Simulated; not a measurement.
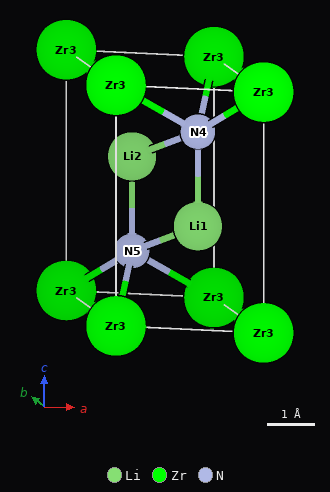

*The structure as given in the input (ball-and-stick view of the cell of the calculation, seen slightly off an axis; atoms are numbered from 1 in the order of the input). An atom can appear more than once, as a periodic image.*

# Run report: Li₂ZrN₂, single-point calculation

System: Li₂ZrN₂ (P-3m1, 5 atoms in the cell).
Method: DFT, r2SCAN, plane waves, PAW, no spin polarisation.

The structure derives from a Materials Project entry. The geometry comes from this level: r2SCAN. It belongs to a series of runs on one base structure; here: volume -3%. Figures and captions count atoms from 1; the log counts them from 0 in places.

**The input**
```yaml
crystal:
  lattice:
    - [3.2458501463, 0.0, 0.0]
    - [-1.6229250731, 2.8109886835, 0.0]
    - [0.0, 0.0, 5.37308617]
  atoms:
    - { symbol: Li, position: [0.6666666667, 0.3333333333, 0.3841362469] }
    - { symbol: Li, position: [0.3333333333, 0.6666666667, 0.6158637531] }
    - { symbol: Zr, position: [0.0, 0.0, 0.0] }
    - { symbol: "N", position: [0.6666666667, 0.3333333333, 0.7769486197] }
    - { symbol: "N", position: [0.3333333333, 0.6666666667, 0.2230513803] }
kpoints:
  mp_grid: { grid: [9, 9, 4] }
hamiltonian:
  xc: r2scan
scf:
  occupations: { method: fixed }
  n_extra_bands: 5
output:
  forces: true
  stress: true
  eigenvalues: true
```

Hardware: 2 threads of Arm Neoverse V1, 24 GiB of memory available, shared host.

Run as:
```bash
dft run input.yaml --threads 2 --pin off --max-ram 3686MiB --backend cpu --events-out ev --progress --plain --runs-dir out
```

**Output**
```
scf.n_extra_bands = 5 over 14 filled bands (N_el = 28.0): the run solves 19 bands
Engine: dft, aarch64-unknown-linux-gnu
Pseudopotentials: kind: paw
Pseudopotential: Li, paw, valence charge 3, recommended cutoff 500 eV (meta_gga), Li.paw
Pseudopotential: Zr, paw, valence charge 12, recommended cutoff 500 eV (meta_gga), Zr.paw
Pseudopotential: N, paw, valence charge 5, recommended cutoff 500 eV (meta_gga), N.paw
Functional definition: r2SCAN
  parameter k0 = 0.174
  parameter k1 = 0.065
  parameter a1 = 4.9479
  exchange = r2scan_x(k0 = k0, k1 = k1, a1 = a1)
  correlation = r2scan_c
Crystal: 5 atoms, lattice volume = 49.024 Å³
Basis set: ecut = 500 eV, 1249 PW (Γ), exchange–correlation on 96×96×160 points (64 copies of the dense FFT grid, shifted against one another)
Bands: 19, of which v1, the nominal top of the filled ones, is band 14 counted from 1 (13 counted from 0)
Symmetry: 12 space group operations
Space group: P-3m1 (ITA 164), of the structure as read, at distance tolerance 3.7e-5 Å
k-points: 43 of 324
Non-local potential: Li, projectors of the file, l = 0: 3, l = 1: 2, l = 2: 1
Non-local potential: Zr, projectors of the file, l = 0: 3, l = 1: 2, l = 2: 2, l = 3: 2
Non-local potential: N, projectors of the file, l = 0: 2, l = 1: 2, l = 2: 1
PAW form: soft (Blöchl's): semilocal exchange-correlation on the pseudo side does not see the compensation charge
PAW frozen core: Zr, regenerated for the run's functional (the file was generated under x = pbe(κ = 0.804, μ = 0.2195149727645171), c = pbe(β = 0.06672455060314922))
PAW frozen core: N, regenerated for the run's functional (the file was generated under x = pbe(κ = 0.804, μ = 0.2195149727645171), c = pbe(β = 0.06672455060314922))
PAW one-centre angular grid: Li, 302 points (default); XC on 327 of its mesh's 2665 points in the sphere
PAW one-centre angular grid: Zr, 590 points (default); XC on 160 Gauss nodes
PAW one-centre angular grid: N, 302 points (default); XC on 160 Gauss nodes
Initial density: superposition of atomic densities (neutral atoms: chi_scale 0, normalization atom), corrected by the library's trained network
Initial wavefunctions: pseudopotential atomic-orbital guess
Functional: x = r2scan, c = r2scan; τ floored in thin density (d = 2e-4 eV/Å³)
SCF iter   1: F=—  HF=-5381.322224 eV  |F-HF|=—  |Δ(HF+E_count)|=         —  Δρ=1.04e-2  dr2=7.35e-2  dr2_τ=2.30e-1  ethr=1.77e-3  ⟨swp⟩=4.3  Hψ=3493  notcnv=0  defer=83
preconditioner: auto → none  [insulator: Δε(μ)=2.317 eV  Ē_g=10.816 eV  n_scr=10 (ndim 8)  ℏωp=21.2 eV  f_vac=0.000  ε∞_Penn≈4.8]
SCF iter   2: F=—  HF=-5381.472165 eV  |F-HF|=—  |Δ(HF+E_count)|=   1.50e-1  Δρ=8.04e-3  dr2=2.83e-2  dr2_τ=6.36e-3  ethr=2.63e-4  ⟨swp⟩=2.3  Hψ=1670  notcnv=0  defer=119
SCF iter   3: F=—  HF=-5381.466819 eV  |F-HF|=—  |Δ(HF+E_count)|=   5.35e-3  Δρ=3.31e-3  dr2=3.73e-3  dr2_τ=2.28e-4  ethr=1.01e-4  ⟨swp⟩=2.0  Hψ=1173  notcnv=0  defer=125
SCF iter   4: F=—  HF=-5381.466781 eV  |F-HF|=—  |Δ(HF+E_count)|=   3.81e-5  Δρ=7.57e-4  dr2=4.50e-4  dr2_τ=3.05e-5  ethr=1.33e-5  ⟨swp⟩=2.0  Hψ=1112  notcnv=0  defer=126
SCF iter   5: F=—  HF=-5381.466706 eV  |F-HF|=—  |Δ(HF+E_count)|=   7.46e-5  Δρ=3.35e-4  dr2=8.00e-5  dr2_τ=2.57e-6  ethr=1.61e-6  ⟨swp⟩=2.2  Hψ=937  notcnv=0  defer=83
SCF iter   6: F=—  HF=-5381.466693 eV  |F-HF|=—  |Δ(HF+E_count)|=   1.27e-5  Δρ=1.49e-4  dr2=1.43e-5  dr2_τ=5.89e-7  ethr=2.86e-7  ⟨swp⟩=1.9  Hψ=956  notcnv=0  defer=46
SCF iter   7: F=—  HF=-5381.466691 eV  |F-HF|=—  |Δ(HF+E_count)|=   2.00e-6  Δρ=6.10e-5  dr2=2.36e-6  dr2_τ=1.70e-7  ethr=5.11e-8  ⟨swp⟩=2.0  Hψ=1117  notcnv=0  defer=46
SCF iter   8: F=—  HF=-5381.466691 eV  |F-HF|=—  |Δ(HF+E_count)|=   3.51e-7  Δρ=2.30e-5  dr2=3.45e-7  dr2_τ=5.90e-9  ethr=8.42e-9  ⟨swp⟩=2.4  Hψ=1014  notcnv=0  defer=46
SCF iter   9: F=-5381.466691 eV  HF=-5381.466691 eV  |F-HF|=6.24e-9  |Δ(HF+E_count)|=   5.26e-8  Δρ=3.47e-6  dr2=9.58e-9  dr2_τ=7.24e-11  ethr=3.57e-10  ⟨swp⟩=9.2  Hψ=3754  notcnv=0
SCF 1 converged in 9 iterations: F = -5381.466691 eV  dr2 = 9.58e-9
  greatest PAW one-centre occupation: 0.999 electrons in one spin orbital (limit 2), on the Li atom at site 1 (counted from 0), in its partial waves of l = 0
```

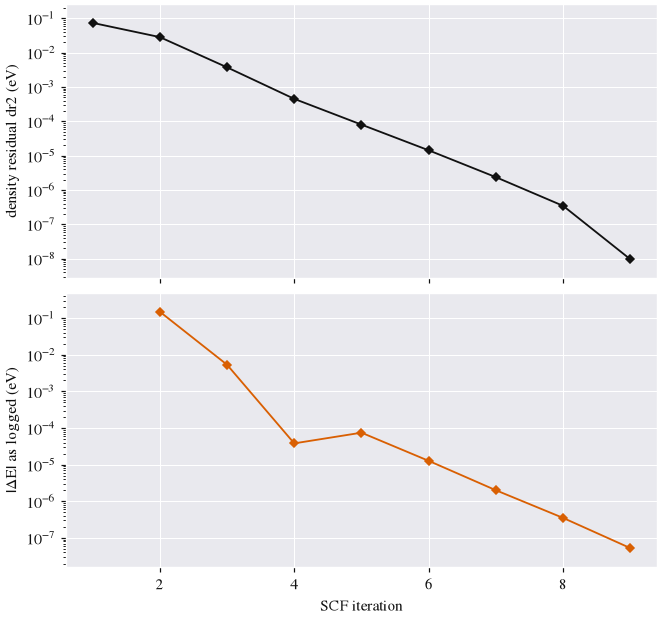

*Convergence of the self-consistent field: density residual dr2 and size of the energy change against the SCF iteration.*

The residual falls at every step.

```
SCF converged after 9 iterations
Free energy (F): -5381.466691 eV
Harris-Foulkes:  -5381.466691 eV  (|F-HF|=6.24e-9)
Internal energy: -5381.466691 eV  (E = F + TS)
E sigma→0 (E₀):  -5381.466691 eV
Fermi energy:    9.809904 eV
--- Per-component energies (eV) ---
  E_band       = -249.229772
  E_kinetic    = 647.192411
  E_local      = -1296.501740  (includes V_loc(G=0)·N_el)
  E_nonlocal   = 99.535364
  E_hartree    = 421.792187
  E_xc         = -301.276630
  E_vxc        = -417.386604  (∫ρ·V_xc dr)
  E_paw        = -3270.842778  (= ΣΔE_a)
  E_vpaw       = -149.832307  (= ΣTr[D̂ρ^β])
  E_aug_tail   = -0.000168  (compensation charges beyond the density's cutoff)
  E_vtau       = 24.178846  (kinetic-family band-sum trace: ∫τ·v_τ [+ j·A + Jᵃ·Aᵃ] dr)
  E_ewald      = -1681.141465
  E_core_change = -0.223871  (= ΣΔE_core)
  E_smearing   = -0.000000  (= −TS)
  E_closure    = -0.000000  (closes the sum)
  Σ components = -5381.466691   (vs F -5381.466691, Δ=0.00e0)
--- Forces (eV/Å), atoms counted from 1 ---
  atom   1  Li     0.00000000     0.00000000     0.05502521
  atom   2  Li     0.00000000    -0.00000000    -0.05502521
  atom   3  Zr    -0.00000000    -0.00000000     0.00000000
  atom   4  N     -0.00000000    -0.00000000    -0.25363050
  atom   5  N      0.00000000     0.00000000     0.25363050
  max |Σ_I F_I| component: 1.39e-17 eV/Å
--- Stress (GPa, compression-positive) ---
        5.996884       0.000000      -0.000000
        0.000000       5.996884      -0.000000
        0.000000      -0.000000       4.831618
  P = ⅓ Tr σ = 5.6085 GPa (56.085 kbar)
--- Band table (eV; the first three rows and the last of 43) ---
  k-point 0: bands = ["-39.6372", "-35.8743", "-35.6828", "-17.2242", "-16.6412", "-16.6412", "-4.5365", "-2.8803", "5.1088", "6.8774", "6.8774", "9.3932", "9.8099", "9.8099", "13.2574", "13.2574", "14.0280", "15.6980", "17.2593"]
  k-point 1: bands = ["-39.6370", "-35.8754", "-35.6819", "-17.2240", "-16.6411", "-16.6411", "-4.4975", "-2.9567", "5.5148", "6.9158", "6.9158", "8.6676", "9.7029", "9.7029", "13.2170", "13.2170", "14.3366", "16.2574", "17.5748"]
  k-point 2: bands = ["-39.6369", "-35.8765", "-35.6810", "-17.2239", "-16.6411", "-16.6411", "-4.4550", "-3.0357", "6.1544", "6.9564", "6.9564", "7.7650", "9.5968", "9.5968", "13.1766", "13.1766", "14.6160", "17.2239", "17.8317"]
  k-point 42: bands = ["-39.5247", "-35.7692", "-35.7692", "-17.2734", "-17.2734", "-16.9616", "-3.3427", "-3.3427", "6.5448", "6.5448", "6.9911", "7.5992", "7.7720", "7.7720", "13.9638", "14.4974", "14.4974", "16.5014", "18.6435"]
```

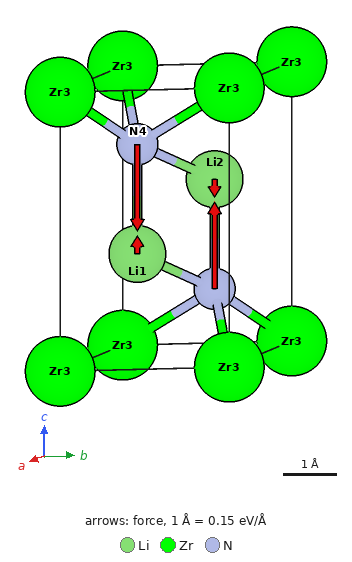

*Forces on the atoms as red arrows (ball-and-stick view of the cell of the calculation, seen slightly off an axis; atoms are numbered from 1 in the order of the input).*

The largest act on N4, N5 (0.25 eV/Å). The geometry is not a stationary point of this energy.

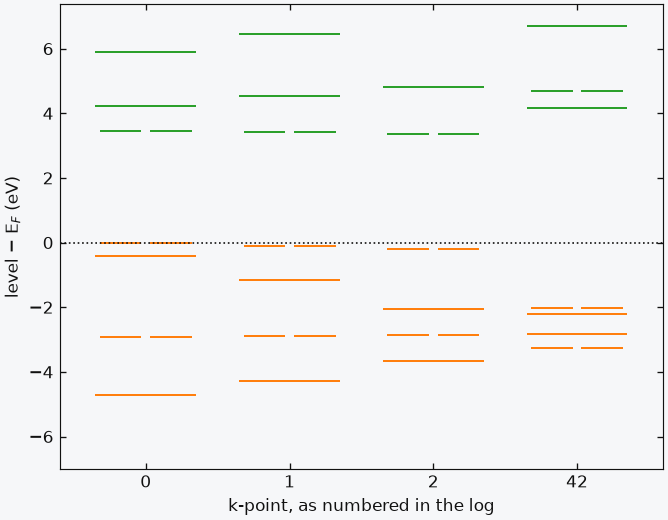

*Kohn–Sham levels near the Fermi level (dotted) at the few k-points that the log prints; levels within 0.02 eV of each other stand side by side.*

Among these points the highest filled and lowest empty levels are 3.37 eV apart; the gap on the full mesh, 2.20 eV, has an edge at a point that isn't printed.

**Summary**

- outcome: converged
- space group (tolerance 0.01 Å): P-3m1 (164)
- electrons treated: 28
- free energy: −5381.4667 eV
- Fermi energy: 9.810 eV
- gap on the k-point mesh: 2.20 eV
- pressure: 5.61 GPa
- largest force (length of the vector): 0.254 eV/Å
- wall time: 3.8 s (CPU time 7.2 s)
- peak memory: 0.45 GiB

The cell is under a pressure of 5.6 GPa at this level, so it is not at its equilibrium volume.
